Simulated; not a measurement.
# C2H8SiTe: one molecule under many settings, part 2 of 2

Gaussian basis; the settings change from run to run.

### 9 PBEsol/def2-SVP

This run has atoms shaken by 0.03 Å, a grid of angular degree 47, D4 dispersion.

File in.yaml:

```yaml
crystal:
  periodic: [false, false, false]
  atoms:
    - {symbol: C, position_ang: [-0.898203, 1.571632, -0.055649]}
    - {symbol: Si, position_ang: [-0.432991, 0.263017, 1.206831]}
    - {symbol: Te, position_ang: [1.817147, -0.641628, 0.783960]}
    - {symbol: C, position_ang: [1.210624, -1.612317, -1.093454]}
    - {symbol: H, position_ang: [-1.016863, 1.133507, -1.038329]}
    - {symbol: H, position_ang: [-2.002263, 1.925852, 0.228862]}
    - {symbol: H, position_ang: [-0.154156, 2.428045, 0.029284]}
    - {symbol: H, position_ang: [-1.443336, -0.827297, 1.249056]}
    - {symbol: H, position_ang: [-0.374397, 0.860654, 2.649726]}
    - {symbol: H, position_ang: [0.970785, -0.770252, -1.781553]}
    - {symbol: H, position_ang: [0.418065, -2.241357, -0.898731]}
    - {symbol: H, position_ang: [2.148156, -2.105958, -1.384225]}
basis:
  gaussian: {orbitals: def2-SVP, final_grid: {core_spheres: 20, valence_spheres: 16, degree: 47}}
hamiltonian: {xc: {name: PBEsol}, dispersion: d4}
output: {forces: true}
```

Command:

```sh
> dft run in.yaml --threads 4 --pin off --events-out ev --progress --plain --max-ram 10444MiB
```

The log of the run:

```text
Functional definition: PBEsol
  name "PBEsol"
  cite "Perdew et al., Phys. Rev. Lett. 100, 136406 (2008) doi:10.1103/PhysRevLett.100.136406"
  cite "Perdew, Burke & Ernzerhof, Phys. Rev. Lett. 77, 3865 (1996) doi:10.1103/PhysRevLett.77.3865"
  parent pbesol
  exchange = pbesol_x
  correlation = pbesol_c
1296 factors; their error is unknown
mean field evaluation 1: about -17319.2059 eV, gradient 7.0e1 eV
mean field evaluation 2: about -17292.9215 eV, gradient 1.1e2 eV
mean field evaluation 4: about -17331.7435 eV, gradient 7.6e0 eV
mean field evaluation 8: about -17331.9385 eV, gradient 1.9e-1 eV
mean field evaluation 16: about -17331.8852 eV, gradient 2.4e-4 eV
mean field -17331.88518642 eV, -636.9350326273 hartree, gradient 4.6e-5 eV, S^2 0.000000; 0 other end points of the search recorded, 0 dependent functions left out
the calculation of the forces begins
reference -17331.88522425 eV, -636.9350340173 hartree; 29, 29 occupied and 83, 83 virtual orbitals, 1296 factors
Total energy: -17331.98510377 eV, -636.9387045220 hartree
Atom 0 at    -0.898203     1.571632    -0.055649 Å, force    -1.680754     1.204893     1.749638 eV/Å
Atom 1 at    -0.432991     0.263017     1.206831 Å, force     0.025697     0.637294     0.940711 eV/Å
Atom 2 at     1.817147    -0.641628     0.783960 Å, force     0.311460    -0.282791     0.019906 eV/Å
Atom 3 at     1.210624    -1.612317    -1.093454 Å, force     2.434629     2.777874    -0.147292 eV/Å
Atom 4 at    -1.016863     1.133507    -1.038329 Å, force     0.301585    -0.168197    -1.001626 eV/Å
Atom 5 at    -2.002263     1.925852     0.228862 Å, force     1.915591    -0.296789    -0.391004 eV/Å
Atom 6 at    -0.154156     2.428045     0.029284 Å, force    -0.703738    -0.580726    -0.413483 eV/Å
Atom 7 at    -1.443336    -0.827297     1.249056 Å, force    -0.284385    -0.327469    -0.078898 eV/Å
Atom 8 at    -0.374397     0.860654     2.649726 Å, force     0.003623    -0.230383    -0.745370 eV/Å
Atom 9 at     0.970785    -0.770252    -1.781553 Å, force    -0.031003    -0.413265    -0.043273 eV/Å
Atom 10 at     0.418065    -2.241357    -0.898731 Å, force    -2.274182    -1.989526     0.429177 eV/Å
Atom 11 at     2.148156    -2.105958    -1.384225 Å, force    -0.018524    -0.330913    -0.318486 eV/Å
Dipole moment:    -0.179239     0.040458    -0.312873 e Å
```

Wall time 1.1 s (4 threads of Intel Xeon 6975P-C, shared host).

Largest force 3.697 eV/Å, dipole 1.74 D.

### 10 B97/STO-3G

Options: charge -1, multiplicity 2, a grid of angular degree 11.

File in.yaml:

```yaml
crystal:
  periodic: [false, false, false]
  atoms:
    - {symbol: C, position_ang: [-0.956817, 1.565738, 0.014020]}
    - {symbol: Si, position_ang: [-0.458103, 0.263806, 1.260229]}
    - {symbol: Te, position_ang: [1.798466, -0.685511, 0.810551]}
    - {symbol: C, position_ang: [1.234359, -1.559673, -1.072897]}
    - {symbol: H, position_ang: [-0.982751, 1.146530, -0.994241]}
    - {symbol: H, position_ang: [-1.952940, 1.953078, 0.245508]}
    - {symbol: H, position_ang: [-0.247920, 2.395656, 0.020652]}
    - {symbol: H, position_ang: [-1.459650, -0.838459, 1.258373]}
    - {symbol: H, position_ang: [-0.373662, 0.836352, 2.630203]}
    - {symbol: H, position_ang: [0.992949, -0.778186, -1.789074]}
    - {symbol: H, position_ang: [0.388655, -2.227415, -0.925517]}
    - {symbol: H, position_ang: [2.094314, -2.127015, -1.423808]}
basis:
  gaussian: {orbitals: STO-3G, final_grid: {core_spheres: 5, valence_spheres: 4, degree: 11}}
total_charge: -1
magnetization: {spin_polarized: true, initial_magnetization: 1}
hamiltonian: {xc: {name: B97}}
output: {forces: true}
```

Launched as before.

The log of the run:

```text
Functional definition: B97
  name "B97"
  cite "Becke, J. Chem. Phys. 107, 8554 (1997) doi:10.1063/1.475007"
  parameter cx = 0.1943
  parameter cx0 = 0.8094
  parameter cx1 = 0.5073
  parameter cx2 = 0.7481
  parameter css0 = 0.1737
  parameter css1 = 2.3487
  parameter css2 = -2.4868
  parameter cos0 = 0.9454
  parameter cos1 = 0.7471
  parameter cos2 = -4.5961
  exchange = spin_sum(e_x_unif_s*poly(b97_u_x, cx0, cx1, cx2)) + cx*exact_x
  correlation = spin_sum(e_c_pw_same_spin*poly(b97_u_same, css0, css1, css2))
      + integral(e_c_pw_opposite_spin*poly(b97_u_opposite, cos0, cos1, cos2))
638 factors; integrals over basis functions are off by at most 3.2e-5 eV
mean field evaluation 1: about -188167.3098 eV, gradient 1.5e1 eV
mean field evaluation 2: about -188167.3696 eV, gradient 1.6e1 eV
mean field evaluation 4: about -188169.5957 eV, gradient 1.2e0 eV
mean field evaluation 8: about -188169.4596 eV, gradient 3.8e-2 eV
mean field -188169.45964980 eV, -6915.1000962893 hartree, gradient 8.5e-5 eV, S^2 0.752955; 0 other end points of the search recorded, 0 dependent functions left out
the calculation of the forces begins
reference -188169.45969158 eV, -6915.1000978249 hartree; 44, 43 occupied and 10, 11 virtual orbitals, 638 factors
Total energy: -188169.45969158 eV, -6915.1000978249 hartree
Atom 0 at    -0.956817     1.565738     0.014020 Å, force    -1.040615     0.284390     0.737163 eV/Å
Atom 1 at    -0.458103     0.263806     1.260229 Å, force    -0.698626    -1.459294    -0.742720 eV/Å
Atom 2 at     1.798466    -0.685511     0.810551 Å, force     5.387516     0.254736     3.615966 eV/Å
Atom 3 at     1.234359    -1.559673    -1.072897 Å, force    -1.711001    -0.141368    -1.156792 eV/Å
Atom 4 at    -0.982751     1.146530    -0.994241 Å, force     0.023650    -0.071387    -0.213770 eV/Å
Atom 5 at    -1.952940     1.953078     0.245508 Å, force    -0.397587     0.570647    -0.382424 eV/Å
Atom 6 at    -0.247920     2.395656     0.020652 Å, force     0.076740     0.270654    -0.046414 eV/Å
Atom 7 at    -1.459650    -0.838459     1.258373 Å, force    -0.561122     0.987724     0.450738 eV/Å
Atom 8 at    -0.373662     0.836352     2.630203 Å, force    -0.501927    -0.110731    -0.783247 eV/Å
Atom 9 at     0.992949    -0.778186    -1.789074 Å, force    -0.282102     0.060207    -0.763910 eV/Å
Atom 10 at     0.388655    -2.227415    -0.925517 Å, force    -0.473022    -0.389994    -0.464555 eV/Å
Atom 11 at     2.094314    -2.127015    -1.423808 Å, force     0.178097    -0.255584    -0.250035 eV/Å
Dipole moment:    -0.283686     0.185474    -0.086703 e Å
```

Wall time 0.6 s (4 threads of Intel Xeon 6975P-C, shared host).

Largest force 6.493 eV/Å, ⟨S²⟩ 0.753.

### 11 All runs side by side

| level | charge | multiplicity | geometry | functions | energy (eV) | time |
| --- | --- | --- | --- | --- | --- | --- |
| BHLYP/x2c-TZVPPall | 0 | 1 | scaled | 276 | -194961.576 | 1.9 s |
| r2SCAN50/def2-mTZVP | 1 | 2 | relaxed | 120 | -17367.610 | 2.2 s |
| B97M-V/x2c-TZVPPall | 1 | 2 | shaken, point charge | 276 | -194925.560 | 13 s |
| r2SCAN0/def2-mTZVP | 0 | 1 | relaxed | 120 | -17376.393 | 2.5 s |
| r2SCAN50/def2-SVP | 0 | 1 | relaxed | 112 | -17370.821 | 1.3 s |
| PBE/def2-SVP | 0 | 1 | relaxed | 112 | -17364.395 | 2 s |
| LC-wPBE/x2c-TZVPPall | 0 | 3 | relaxed | 276 | -194952.952 | 7.5 s |
| PBEsol/def2-SVP | 0 | 1 | shaken | 112 | -17331.985 | 1.1 s |
| B97/STO-3G | -1 | 2 | relaxed | 54 | -188169.460 | 0.6 s |

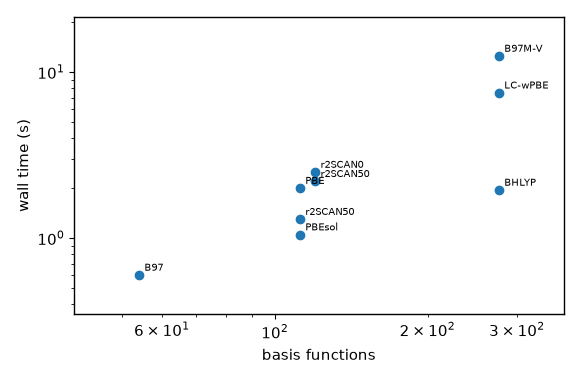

Wall time against the number of basis functions (shared host).

### 12 Outcome

The summary covers parts 1 to 2.

```
                                         quantity                      value
                                             runs                          9
                                         quickest          B97/STO-3G, 0.6 s
                                          slowest  B97M-V/x2c-TZVPPall, 13 s
spread of total energies, same state and geometry                    12.0 eV
                  dipole, same state and geometry             1.62 to 1.70 D
```

In words: B97M-V/x2c-TZVPPall took 21 times as long as B97/STO-3G. The jobs differ in tasks and options as well as level. The totals spread over 12 eV; they can't be compared across methods or bases. At the PBE0-D4/def2-TZVP geometry and in the same state, the sound runs without point charges leave forces up to 0.65 eV/Å (PBE/def2-SVP), against 3.7 eV/Å where the atoms were moved.
